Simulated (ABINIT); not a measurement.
# Electron bands of MgH₂

MgH₂, tetragonal, space group P4₂/mnm (No. 136), with a = 4.517 Å and c = 3.020 Å. These bands were taken from a PBE calculation by ABINIT (a plane-wave cutoff of 1034 eV). Dots are the computed points. Zero is the top of the valence band.

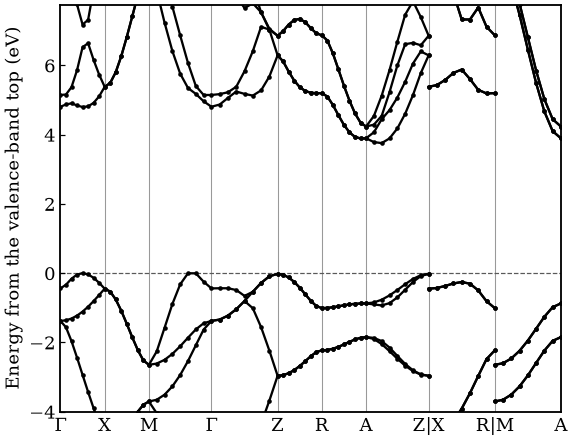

**Where on the path is the highest filled state?** Between X and Γ (about 50 % of the way from X). Another maximum, between Γ and M (about 38 % of the way from Γ), lies only 3 meV lower.

**Where is the bottom of the conduction band?** Between A and Z (about 25 % of the way from A).

**Is the gap on this path direct, and how large is it?** Indirect, 3.76 eV; the smallest vertical gap is 4.52 eV.

Gaps from PBE tend to fall short of measured ones, often by a third or more.

Measured cost of this study's runs, whether or not they are used above (ABINIT, PBE, MgH2, 6 atoms, cutoff 38 Ha), all on 4 MPI ranks of Arm Neoverse N1, shared host:

| run | k-mesh | wall time |
| --- | --- | --- |
| SCF | 4×4×6 | 20 s |
| bands | – | 25 s |

Each time is that of one step. Some steps read the files of earlier runs, which need not all be listed here.
